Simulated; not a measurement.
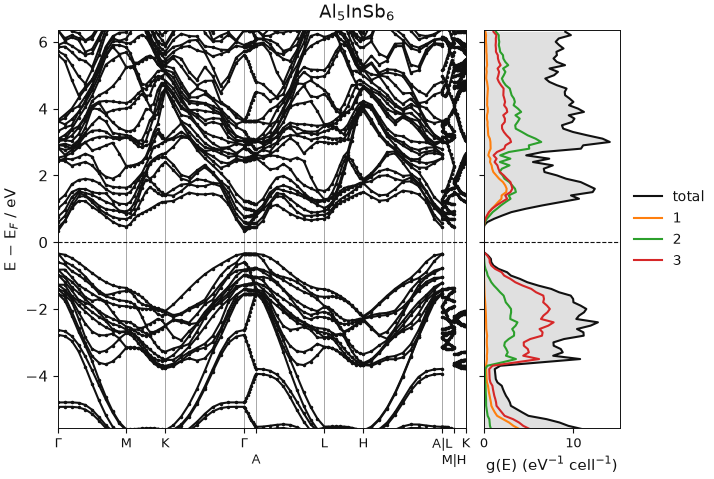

Band structure and density of states. Energies are counted from the Fermi level. The partial curves are projected on Löwdin-orthogonalised atomic shells.

Calculation on Al₅InSb₆, space group P3m1, 12 atoms in the cell.

Method: DFT PBE, scalar-relativistic, plane waves, PAW, no spin polarisation, 6×6×2 k mesh, 420 eV cutoff, Gaussian smearing of 0.02 eV.

**Assign each number in the legend. The candidates: Al 3p, Al 3s, Sb 5p.**

1 is Al 3s; 2 is Al 3p; 3 is Sb 5p.

**What does the band structure say about the gap?**

The material is gapped. The gap along this path is 0.68 eV and direct: both edges lie at Γ.

The structure is an invented one, so it need not be a known or stable phase. Spin-orbit coupling is left out, which matters for Sb.

Timing: the PBE single point behind this (12 atoms in its input) took 4.8 min of wall time on one thread of Intel Xeon Platinum 8259CL (Skylake/Cascade Lake), with a peak memory of 1.7 GiB. The host was shared, and the program was a development build.
